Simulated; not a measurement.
## Magnetic state of EuMn2As2 from several starts

Wanted: the moments of EuMn2As2 and the energy of each order that was tried.

Method: PBE with U = 6 eV on Eu f; plane-wave spin-polarised DFT, collinear, PAW, self-consistent single point; PAW set soft_1.

## Step 1: The structure

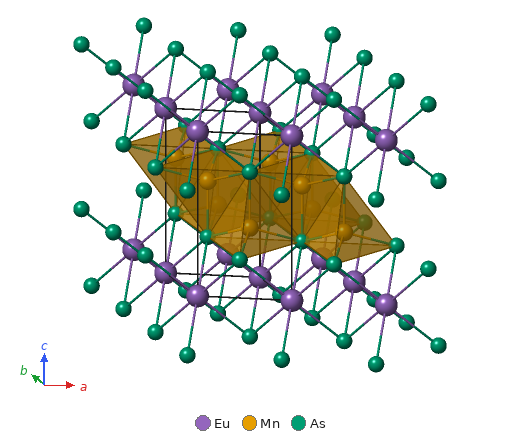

The cell as given, slightly off an axis (europium purple, manganese orange, arsenic teal). 2×2×1 cells are drawn. Some periodic images of atoms are drawn too.

## Step 2: Start 1: ferro +++

The first start has every moment pointing the same way.

The input, input.yaml:

```yaml
crystal:
  lattice:
    - [4.014804645, 0.0, 0.0]
    - [-2.0074023225, 3.4769228138, 0.0]
    - [0.0, 0.0, 7.124742]
  atoms:
    - { symbol: Eu, position: [0.0, 0.0, 0.0], spin: 7.0 }
    - { symbol: Mn, position: [0.66666667, 0.33333333, 0.385679], spin: 3.5 }
    - { symbol: Mn, position: [0.33333333, 0.66666667, 0.614321], spin: 3.5 }
    - { symbol: As, position: [0.66666667, 0.33333333, 0.724843] }
    - { symbol: As, position: [0.33333333, 0.66666667, 0.275157] }
magnetization:
  spin_polarized: true
kpoints:
  mp_grid: { grid: [10, 10, 6] }
hamiltonian:
  xc: pbe
  hubbard:
    sites: [{ species: Eu, l: f, u_eff: 6.0 }]
    projectors: ortho-atomic
  pseudopotentials: { kind: paw, paw: { folder: soft_1 } }
scf:
  occupations: { method: fermi_dirac, width: 0.05 }
  lower_state_search: "off"
checkpoint:
  write: ground.run
  compress: false
  write_wavefunctions: false
  write_every: 100000
```

Command:

```
dft run input.yaml --threads 4 --pin off --max-ram 8192MiB --backend cpu --events-out ev --progress --plain --runs-dir out
```

Numbers of over 12 decimals in the logs are rounded to 6 here.

Output:

```text
Engine: dft, aarch64-unknown-linux-gnu
Pseudopotentials: kind: paw
Pseudopotential: Eu, paw, valence charge 17, recommended cutoff 420 eV (normal), soft_1/Eu.paw
Pseudopotential: Mn, paw, valence charge 15, recommended cutoff 420 eV (normal), soft_1/Mn.paw
Pseudopotential: As, paw, valence charge 15, recommended cutoff 420 eV (normal), soft_1/As.paw
Functional definition: PBE
  parameter kappa = 0.804
  parameter beta = 0.066725
  exchange = pbe_x(kappa = kappa, mu = beta*pi^2/3)
  correlation = pbe_c(beta = beta)
Crystal: 5 atoms, lattice volume = 99.455 Å³
Basis set: ecut = 420 eV, 1955 PW (Γ)
Bands: 55, of which v1, the nominal top of the filled ones, is band 39 counted from 1 (38 counted from 0)
Symmetry: 12 space group operations
Space group: P-3m1 (ITA 164), of the structure as read, at distance tolerance 4.6e-5 Å
Magnetic group: BNS 164.85 (UNI 1315), of the structure as read, at distance tolerance 4.6e-5 Å
k-points: 72 of 600
Non-local potential: Eu, projectors of the file, l = 0: 3, l = 1: 2, l = 2: 2, l = 3: 3
Non-local potential: Mn, projectors of the file, l = 0: 3, l = 1: 2, l = 2: 3, l = 3: 1
Non-local potential: As, projectors of the file, l = 0: 2, l = 1: 2, l = 2: 3, l = 3: 1
PAW form: soft (Blöchl's): semilocal exchange-correlation on the pseudo side does not see the compensation charge
PAW one-centre angular grid: Eu, 590 points (default); XC on 64 Gauss nodes
PAW one-centre angular grid: Mn, 590 points (default); XC on 64 Gauss nodes
PAW one-centre angular grid: As, 590 points (default); XC on 64 Gauss nodes
Initial density: superposition of atomic densities (chi_scale 0.1, normalization cell)
Starting moments: Σ|m| = 14 μB on 3 of 5 sites
Initial wavefunctions: pseudopotential atomic-orbital guess
Functional: x = pbe(κ = 0.804, μ = 0.219515), c = pbe(β = 0.066725)
SCF iter   1: F=—  HF=-26276.465723 eV  |F-HF|=—  |Δ(HF+E_count)|=         —  Δρ=1.83e-1 (↑1.83e-1 ↓1.43e-1)  dr2=4.05e0  dr2_m=2.36e1  M=13.190 μB ∫|m|=13.655 μB  β_m=0.30  ethr=3.10e-3  ⟨swp⟩=5.9  Hψ=26625  notcnv=0  defer=1
preconditioner: auto → Kerker (q_TF=auto, 2.614 Å⁻¹)  [metal: Δε(μ)=0.003 eV  Ē_g=10.167 eV  σ=0.050 eV  W_gap=0.02  n_scr=34 (ndim 8)  ℏωp=23.3 eV  f_vac=0.000  D(μ)=4.77/eV (n_scr^D=36)]
spin=Collinear: Kerker preconditioning applied to the charge; magnetization (m = ρ↑ − ρ↓) channel mixes plain (no charge-response kernel on spin).
SCF iter   2: F=—  HF=-26277.655893 eV  |F-HF|=—  |Δ(HF+E_count)|=    1.19e0  Δρ=1.24e-1 (↑1.24e-1 ↓1.00e-1)  dr2=1.31e0  dr2_m=1.13e1  M=13.059 μB ∫|m|=13.552 μB  β_m=0.30  ethr=3.10e-3  ⟨swp⟩=2.8  Hψ=14152  notcnv=0  defer=711
SCF iter   3: F=—  HF=-26278.260941 eV  |F-HF|=—  |Δ(HF+E_count)|=   6.05e-1  Δρ=7.69e-2 (↑7.69e-2 ↓7.36e-2)  dr2=4.82e-1  dr2_m=5.10e0  M=12.872 μB ∫|m|=13.408 μB  β_m=0.30  ethr=1.70e-3  ⟨swp⟩=3.5  Hψ=15765  notcnv=0  defer=719
SCF iter   4: F=—  HF=-26278.547496 eV  |F-HF|=—  |Δ(HF+E_count)|=   2.87e-1  Δρ=5.36e-2 (↑5.24e-2 ↓5.36e-2)  dr2=1.42e-1  dr2_m=2.54e0  M=12.787 μB ∫|m|=13.346 μB  β_m=0.30  ethr=6.26e-4  ⟨swp⟩=2.8  Hψ=11930  notcnv=0  defer=713
SCF iter   5: F=—  HF=-26278.715848 eV  |F-HF|=—  |Δ(HF+E_count)|=   1.68e-1  Δρ=3.95e-2 (↑3.69e-2 ↓3.95e-2)  dr2=2.49e-2  dr2_m=1.32e0  M=12.744 μB ∫|m|=13.321 μB  β_m=0.30  ethr=1.84e-4  ⟨swp⟩=3.1  Hψ=13708  notcnv=0  defer=715
SCF iter   6: F=—  HF=-26278.838536 eV  |F-HF|=—  |Δ(HF+E_count)|=   1.23e-1  Δρ=2.81e-2 (↑2.69e-2 ↓2.81e-2)  dr2=9.74e-3  dr2_m=6.87e-1  M=12.672 μB ∫|m|=13.268 μB  β_m=0.30  ethr=3.23e-5  ⟨swp⟩=2.5  Hψ=13247  notcnv=0  defer=714
SCF iter   7: F=—  HF=-26278.893489 eV  |F-HF|=—  |Δ(HF+E_count)|=   5.50e-2  Δρ=2.02e-2 (↑1.89e-2 ↓2.02e-2)  dr2=5.96e-3  dr2_m=3.48e-1  M=12.594 μB ∫|m|=13.205 μB  β_m=0.30  ethr=1.27e-5  ⟨swp⟩=2.6  Hψ=13940  notcnv=0  defer=714
SCF iter   8: F=—  HF=-26278.924386 eV  |F-HF|=—  |Δ(HF+E_count)|=   3.09e-2  Δρ=1.68e-2 (↑1.68e-2 ↓1.42e-2)  dr2=4.86e-3  dr2_m=2.19e-1  M=12.569 μB ∫|m|=13.189 μB  β_m=0.30  ethr=7.75e-6  ⟨swp⟩=2.5  Hψ=14437  notcnv=0  defer=712
Mixer restart at iter 8: flushing history
spin-set hold released at iteration 8 (site moments contracting): the magnetisation degrees of freedom join the quasi-Newton model from the next iteration; the mixer history was flushed
SCF iter   9: F=—  HF=-26278.939535 eV  |F-HF|=—  |Δ(HF+E_count)|=   1.51e-2  Δρ=1.11e-2 (↑1.11e-2 ↓1.05e-2)  dr2=1.50e-3  dr2_m=1.06e-1  M=12.523 μB ∫|m|=13.150 μB  β_m=0.60  ethr=6.31e-6  ⟨swp⟩=2.1  Hψ=12412  notcnv=0  defer=710
[...]
SCF iter  11: F=—  HF=-26278.960961 eV  |F-HF|=—  |Δ(HF+E_count)|=   2.34e-3  Δρ=1.94e-3 (↑6.62e-4 ↓1.94e-3)  dr2=3.79e-3  dr2_m=1.34e-3  M=12.389 μB ∫|m|=13.032 μB  β_m=0.70  ethr=1.95e-6  ⟨swp⟩=2.8  Hψ=16834  notcnv=0  defer=702
SCF iter  12: F=—  HF=-26278.961680 eV  |F-HF|=—  |Δ(HF+E_count)|=   7.19e-4  Δρ=1.91e-3 (↑1.91e-3 ↓3.21e-4)  dr2=2.38e-3  dr2_m=1.01e-3  M=12.365 μB ∫|m|=13.002 μB  β_m=0.65  ethr=1.95e-6  ⟨swp⟩=2.2  Hψ=14201  notcnv=0  defer=694
SCF iter  13: F=—  HF=-26278.961158 eV  |F-HF|=—  |Δ(HF+E_count)|=   5.22e-4  Δρ=3.07e-4 (↑3.07e-4 ↓1.35e-4)  dr2=4.15e-5  dr2_m=3.94e-5  M=12.348 μB ∫|m|=12.985 μB  β_m=0.82  ethr=1.95e-6  ⟨swp⟩=2.1  Hψ=12553  notcnv=0  defer=687
SCF iter  14: F=—  HF=-26278.961176 eV  |F-HF|=—  |Δ(HF+E_count)|=   1.81e-5  Δρ=7.16e-5 (↑7.16e-5 ↓3.95e-5)  dr2=7.14e-6  dr2_m=1.54e-6  M=12.341 μB ∫|m|=12.976 μB  β_m=0.91  ethr=5.38e-8  ⟨swp⟩=2.2  Hψ=12135  notcnv=0  defer=682
SCF iter  15: F=—  HF=-26278.961177 eV  |F-HF|=—  |Δ(HF+E_count)|=   1.58e-6  Δρ=4.06e-5 (↑4.06e-5 ↓3.38e-5)  dr2=7.41e-6  dr2_m=4.67e-8  M=12.339 μB ∫|m|=12.974 μB  β_m=0.82  ethr=9.27e-9  ⟨swp⟩=2.0  Hψ=12324  notcnv=0  defer=682
SCF iter  16: F=—  HF=-26278.961177 eV  |F-HF|=—  |Δ(HF+E_count)|=   6.35e-7  Δρ=1.93e-5 (↑1.93e-5 ↓1.18e-5)  dr2=1.18e-6  dr2_m=2.70e-8  M=12.339 μB ∫|m|=12.974 μB  β_m=0.79  ethr=9.27e-9  ⟨swp⟩=2.0  Hψ=8676  notcnv=0  defer=682
SCF iter  17: F=—  HF=-26278.961177 eV  |F-HF|=—  |Δ(HF+E_count)|=   8.14e-8  Δρ=6.75e-6 (↑6.75e-6 ↓6.06e-6)  dr2=1.73e-7  dr2_m=1.94e-9  M=12.340 μB ∫|m|=12.975 μB  β_m=0.90  ethr=1.53e-9  ⟨swp⟩=2.2  Hψ=11005  notcnv=0  defer=682
iter 18 met the thresholds in force, and the SCF goes on: an eigenvalue changes by 0.87 meV, over its tolerance of 0.50 meV (output.eigenvalues, Limitations)
SCF iter  18: F=-26278.961177 eV  HF=-26278.961177 eV  |F-HF|=2.29e-8  |Δ(HF+E_count)|=   2.91e-9  Δρ=3.96e-6 (↑3.96e-6 ↓1.30e-6)  dr2=2.01e-8  dr2_m=3.41e-9  M=12.340 μB ∫|m|=12.974 μB  β_m=0.92  ethr=1.30e-10  ⟨swp⟩=10.9  Hψ=28992  notcnv=0
SCF iter  19: F=-26278.961177 eV  HF=-26278.961177 eV  |F-HF|=3.72e-9  |Δ(HF+E_count)|=   3.21e-9  Δρ=1.60e-6 (↑1.60e-6 ↓9.01e-7)  dr2=5.06e-9  dr2_m=3.13e-10  M=12.340 μB ∫|m|=12.975 μB  ethr=2.61e-11  ⟨swp⟩=1.2  Hψ=18444  notcnv=0
SCF 1 converged in 19 iterations: F = -26278.961177 eV  dr2 = 5.06e-9
  greatest PAW one-centre occupation: 1.000 electrons in one spin orbital (limit 2), on the Mn atom at site 2 (counted from 0), in its partial waves of l = 0
SCF converged after 19 iterations
an eigenvalue changed by more than its tolerance at an iteration that met the thresholds in force, so the SCF went on 1 time: the last check found none over its tolerance
Magnetization: 12.3396 μB (44.6698 up, 32.3302 down)
Absolute magnetization: 12.9687 μB (∫|ρ↑−ρ↓|, with the PAW one-centre terms)
Spin contamination: 0.1932 ħ² per cell (⟨S²⟩ above its minimum at these occupations)
Per-site moments (μB) at R_I (Å): [(6.859712, 1.252272), (2.540098, 0.996788), (2.540098, 0.996788), (-0.110359, 0.996788), (-0.110359, 0.996788)]
Free energy (F): -26278.961177 eV
Harris-Foulkes:  -26278.961177 eV  (|F-HF|=3.72e-9)
Internal energy: -26278.929468 eV  (E = F + TS)
E sigma→0 (E₀):  -26278.945322 eV
Entropy (-TS):   -0.031709 eV (-6.342 meV/atom)
Fermi energy:    12.285796 eV
--- Per-component energies (eV) ---
  E_band       = -940.968769
  E_kinetic    = 1128.975800
  E_local      = -10936.996667  (includes V_loc(G=0)·N_el)
  E_nonlocal   = 814.790823
  E_hartree    = 4977.105045
  E_xc         = -507.030848
  E_vxc        = -599.615323  (∫ρ·V_xc dr)
  E_hubbard    = 0.276490  (on-site DFT+U / exact-exchange correction)
  E_vhub       = -20.238357  (the Hubbard potential's part of the band-sum identity)
  E_paw        = -13153.698633  (= ΣΔE_a)
  E_vpaw       = -1282.100683  (= ΣTr[D̂ρ^β])
  E_aug_tail   = 0.000190  (compensation charges beyond the density's cutoff)
  E_ewald      = -8602.351668
  E_smearing   = -0.031709  (= −TS)
  E_closure    = -0.000000  (closes the sum)
  Σ components = -26278.961177   (vs F -26278.961177, Δ=0.00e0)
Occupation matrices written to <dir>
```

It took 41 s on 4 threads of Arm Neoverse N1, shared host; peak memory 0.94 GiB.

Site moment by atom:

| atom | site moment (μB) |
| --- | --- |
| Eu1 | 6.86 |
| Mn2 | 2.54 |
| Mn3 | 2.54 |
| As4 | -0.11 |
| As5 | -0.11 |

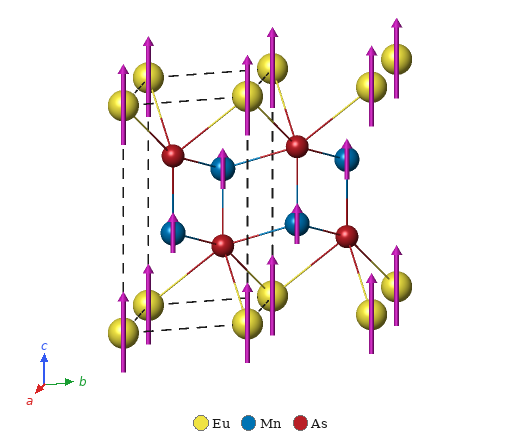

Site moment as arrows, the longest 6.86 μB. Up and down stand for the sign. Arrows give size and sign along the axis of quantisation, drawn up and down the page. Each arrow also spans its atom, so small moments look longer than they are. Bonds to atoms that aren't drawn are left out. 1×2×1 cells are drawn. Some periodic images of atoms are drawn too.

The run ends ferromagnetic, with moments up to 6.86 μB.

## Step 3: Run 2 (antiferro q=(0,1/2,0) +−+−+−)

Wavevectors q are in fractions of the reciprocal vectors of the first cell as typed.

Now an order with opposed moments, at the same cutoff and smearing.

The cell is doubled to 10 atoms to hold this order.

input.yaml, the sections that differ from step 2:

```yaml
crystal:
  lattice:
    - [4.014804645, 0.0, 0.0]
    - [-4.014804645, 6.9538456276, 0.0]
    - [0.0, 0.0, 7.124742]
  atoms:
    - { symbol: Eu, position: [0.0, 0.0, 0.0], spin: 7.0 }
    - { symbol: Eu, position: [0.0, 0.5, 0.0], spin: -7.0 }
    - { symbol: Mn, position: [0.66666667, 0.166666665, 0.385679], spin: 3.5 }
    - { symbol: Mn, position: [0.66666667, 0.666666665, 0.385679], spin: -3.5 }
    - { symbol: Mn, position: [0.33333333, 0.333333335, 0.614321], spin: 3.5 }
    - { symbol: Mn, position: [0.33333333, 0.833333335, 0.614321], spin: -3.5 }
    - { symbol: As, position: [0.66666667, 0.166666665, 0.724843] }
    - { symbol: As, position: [0.66666667, 0.666666665, 0.724843] }
    - { symbol: As, position: [0.33333333, 0.333333335, 0.275157] }
    - { symbol: As, position: [0.33333333, 0.833333335, 0.275157] }
kpoints:
  mp_grid: { grid: [10, 5, 6] }
# magnetization, hamiltonian, scf, checkpoint: as in step 2
```

Output:

```text
[...]
Crystal: 10 atoms, lattice volume = 198.911 Å³
Basis set: ecut = 420 eV, 3901 PW (Γ)
Bands: 110, of which v1, the nominal top of the filled ones, is band 77 counted from 1 (76 counted from 0)
Symmetry: 2 space group operations
[...]
k-points: 96 of 300 (time reversal used)
[...]
Starting moments: Σ|m| = 28 μB on 6 of 10 sites
Starting magnetic order: antiferromagnet; a translation exchanges its spin sublattices: spin-degenerate at every k-point
[...]
SCF iter   1: F=—  HF=-52553.392351 eV  |F-HF|=—  |Δ(HF+E_count)|=         —  Δρ=1.63e-1 (↑1.63e-1 ↓1.63e-1)  dr2=7.51e0  dr2_m=4.66e1  M=0.000 μB ∫|m|=27.701 μB  β_m=0.30  ethr=3.10e-3  ⟨swp⟩=5.0  Hψ=34355  notcnv=0  defer=811
[...]
SCF iter  18: F=-52558.023462 eV  HF=-52558.023462 eV  |F-HF|=1.87e-8  |Δ(HF+E_count)|=   3.43e-8  Δρ=2.56e-6 (↑2.56e-6 ↓2.56e-6)  dr2=6.03e-8  dr2_m=4.58e-10  M=0.000 μB ∫|m|=27.519 μB  ethr=6.49e-11  ⟨swp⟩=12.0  Hψ=57054  notcnv=0
SCF 1 converged in 18 iterations: F = -52558.023462 eV  dr2 = 6.03e-8
[...]
SCF converged after 18 iterations
Magnetization: 0.0000 μB (77.0000 up, 77.0000 down)
Absolute magnetization: 27.5271 μB (∫|ρ↑−ρ↓|, with the PAW one-centre terms)
[...]
Per-site moments (μB) at R_I (Å): [(6.858433, 1.252272), (-6.858433, 1.252272), (2.951172, 0.996788), (-2.951172, 0.996788), (2.945084, 0.996788), (-2.945084, 0.996788), (-0.037532, 0.996788), (0.037532, 0.996788), (-0.024176, 0.996788), (0.024176, 0.996788)]
Free energy (F): -52558.023462 eV
[...]
Internal energy: -52557.963096 eV  (E = F + TS)
E sigma→0 (E₀):  -52557.993279 eV
Entropy (-TS):   -0.060366 eV (-6.037 meV/atom)
Fermi energy:    12.245001 eV
[...]
Occupation matrices written to <dir>
```

Run time: 3 min. Hardware: 4 threads; peak memory 3 GiB; 12 min of CPU time.

Site moment by atom:

| atom | site moment (μB) |
| --- | --- |
| Eu1 | 6.86 |
| Eu2 | -6.86 |
| Mn3 | 2.95 |
| Mn4 | -2.95 |
| Mn5 | 2.95 |
| Mn6 | -2.95 |
| As7 | -0.04 |
| As8 | 0.04 |
| As9 | -0.02 |
| As10 | 0.02 |

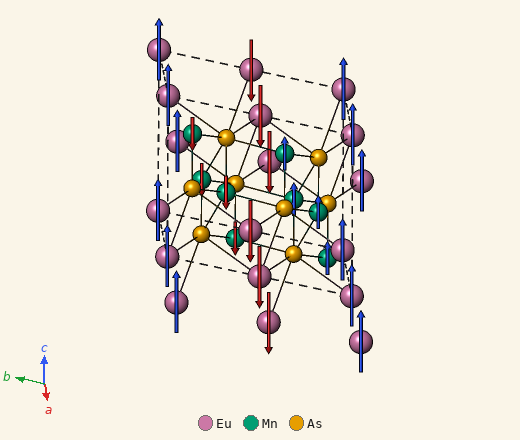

Site moment as arrows, the longest 6.86 μB. Up and down stand for the sign. Arrows give size and sign along the axis of quantisation, drawn up and down the page. Each arrow also spans its atom, so small moments look longer than they are. The two directions have two colours. Bonds to atoms that aren't drawn are left out. 2×1×1 cells are drawn. Some periodic images of atoms are drawn too.

The run ends antiferromagnetic, with moments up to 6.86 μB, 10.1 meV an atom below the first run in free energy.

## Step 4: Start 3: antiferro q=(0,1/2,0) +−+−−+

The density is converged from the given moments; the state reached depends on that start.

The cell is doubled to 10 atoms to hold this order.

input.yaml: that of step 3 with these lines changed.

```diff
@@ -10,4 +10,4 @@
     - { symbol: Mn, position: [0.66666667, 0.666666665, 0.385679], spin: -3.5 }
-    - { symbol: Mn, position: [0.33333333, 0.333333335, 0.614321], spin: 3.5 }
-    - { symbol: Mn, position: [0.33333333, 0.833333335, 0.614321], spin: -3.5 }
+    - { symbol: Mn, position: [0.33333333, 0.333333335, 0.614321], spin: -3.5 }
+    - { symbol: Mn, position: [0.33333333, 0.833333335, 0.614321], spin: 3.5 }
     - { symbol: As, position: [0.66666667, 0.166666665, 0.724843] }
```

Output:

```text
[...]
Crystal: 10 atoms, lattice volume = 198.911 Å³
Basis set: ecut = 420 eV, 3901 PW (Γ)
Bands: 110, of which v1, the nominal top of the filled ones, is band 77 counted from 1 (76 counted from 0)
Symmetry: 4 space group operations
[...]
k-points: 96 of 300
[...]
Starting moments: Σ|m| = 28 μB on 6 of 10 sites
[...]
Free energy (F): -52558.315343 eV
[...]
Internal energy: -52558.271753 eV  (E = F + TS)
E sigma→0 (E₀):  -52558.293548 eV
Entropy (-TS):   -0.043590 eV (-4.359 meV/atom)
Fermi energy:    12.337552 eV
[...]
Occupation matrices written to <dir>
[key lines of the parts left out:]
SCF converged after 18 iterations
Magnetization: 0.0000 μB (77.0000 up, 77.0000 down)
```

Wall time 1.8 min (4 threads); peak memory 3.1 GiB.

Site moment by atom:

| atom | site moment (μB) |
| --- | --- |
| Eu1 | 6.86 |
| Eu2 | -6.86 |
| Mn3 | 3.19 |
| Mn4 | -3.19 |
| Mn5 | -3.19 |
| Mn6 | 3.19 |
| As7 | 0.00 |
| As8 | 0.00 |
| As9 | 0.00 |
| As10 | 0.00 |

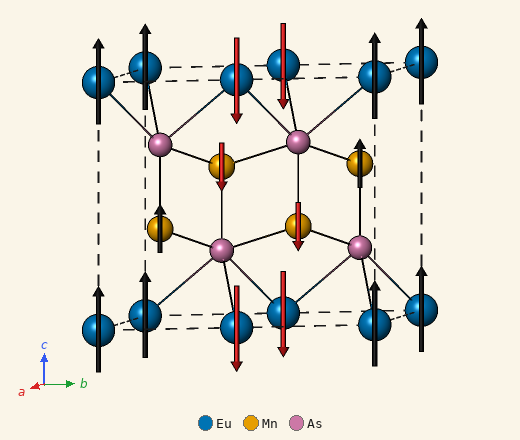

Site moment as arrows, the longest 6.86 μB. Up and down stand for the sign. Arrows give size and sign along the axis of quantisation, drawn up and down the page. The two directions have two colours. Bonds to atoms that aren't drawn are left out. Some periodic images of atoms are drawn too.

The run ends antiferromagnetic, with moments up to 6.86 μB, 39.3 meV an atom below the first run in free energy.

[end of part 1 of 2]

[Logs and program files are shortened in this print: banners, set-up blocks, solver, clock and traceback lines can be left out without a mark of their own.]

[Logs are printed without paths, hosts, clocks, repeated set-up lines and the standing remarks that a program may print on its own settings, such as how far it seeks lower states.]

[Hosts, paths, dates, database ids (printed as entryN), source tags and the programs' standing remarks are cut or masked in the printed files.]

[Where a cell is said to come from a database of computed structures, the database is the Materials Project.]
